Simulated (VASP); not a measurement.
# Neighbours in NiSi₂, shell by shell

NiSi₂ (space group Fm3̄m, No. 225), a = 5.385 Å. The picture shows the structure after relaxing cell and atoms with r²SCAN in VASP.

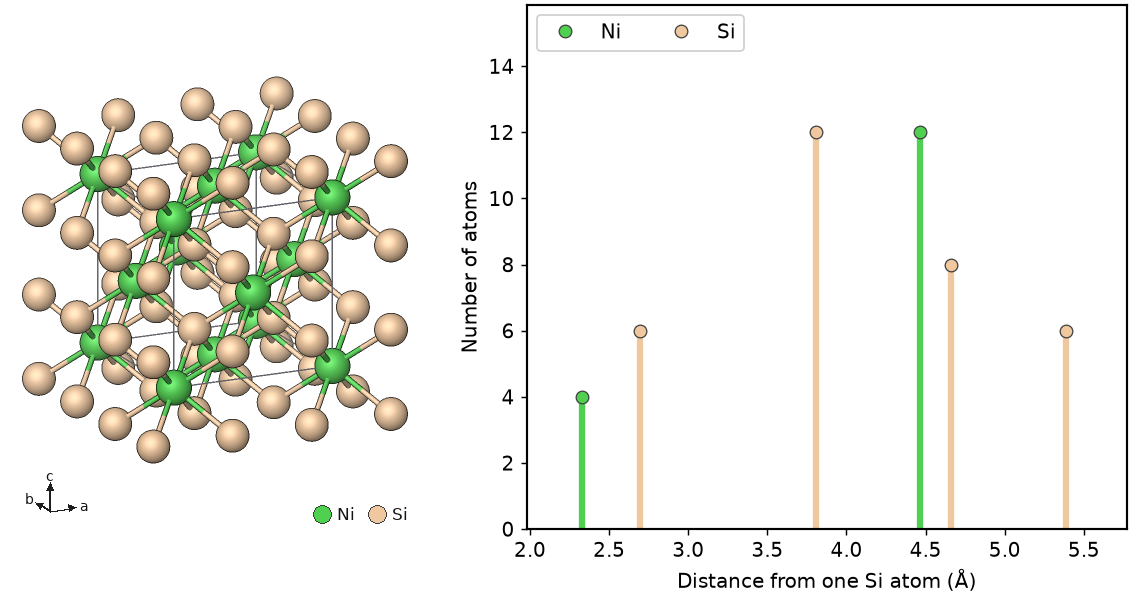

Counting outward from one Si, the atoms come in shells: 4 Ni at 2.33 Å, 6 Si at 2.69 Å, 12 Si at 3.81 Å and 12 Ni at 4.46 Å. A pair distribution function has its peaks at these distances, each broadened by the atoms' motion. The nearest other Si atoms lie 2.69 Å away, 1.15 times as far as the first shell.

| distance (Å) | element | atoms |
| --- | --- | --- |
| 2.332 | Ni | 4 |
| 2.692 | Si | 6 |
| 3.808 | Si | 12 |
| 4.465 | Ni | 12 |
| 4.664 | Si | 8 |
| 5.385 | Si | 6 |

Measured cost: 60 s on 8 MPI ranks of AMD EPYC 7R43 (Zen 3), shared host (VASP, cell relaxation, r2SCAN, spin-polarised, Si2Ni, 3 atoms, k-mesh 7×7×7, cutoff 520 eV).
